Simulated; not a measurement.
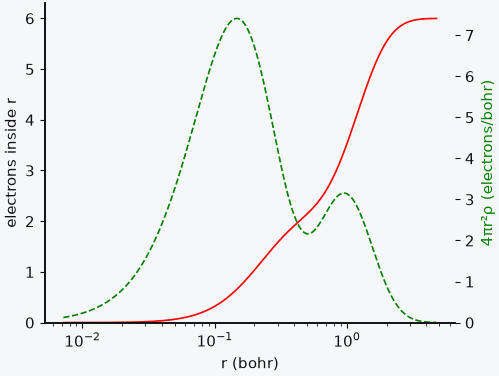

System: N⁺ (Z = 7, 6 electrons), configuration [He] 2s2 2p2 (open shells shared over both j by 2j + 1). The calculation used the in-house radial solver at this level: Dirac Kohn-Sham, BLYP, spin-unpolarised, spherical densities, finite nucleus.

```
Z 7
configuration [He] 2s2 2p2 3s0 3p0
relativity Dirac
functional b88,lyp
spin unpolarised
j_filling average
nucleus finite rms 2.5582 fm
c 137.035999084
```

The plot shows the number of electrons inside radius r (solid) and the radial density 4πr²ρ (dashed).

### Describe it and give its main numbers.

The count levels off at 6 electrons. Half of them lie within 0.833 bohr, 90 % within 1.86 bohr and 99 % within 2.98 bohr. The radial density has a minimum at 0.507 bohr, where the count stands at 2.2; this parts the shells that the density resolves.

Run time: the run behind this took 0.04 s of wall time on one thread (processor not recorded).
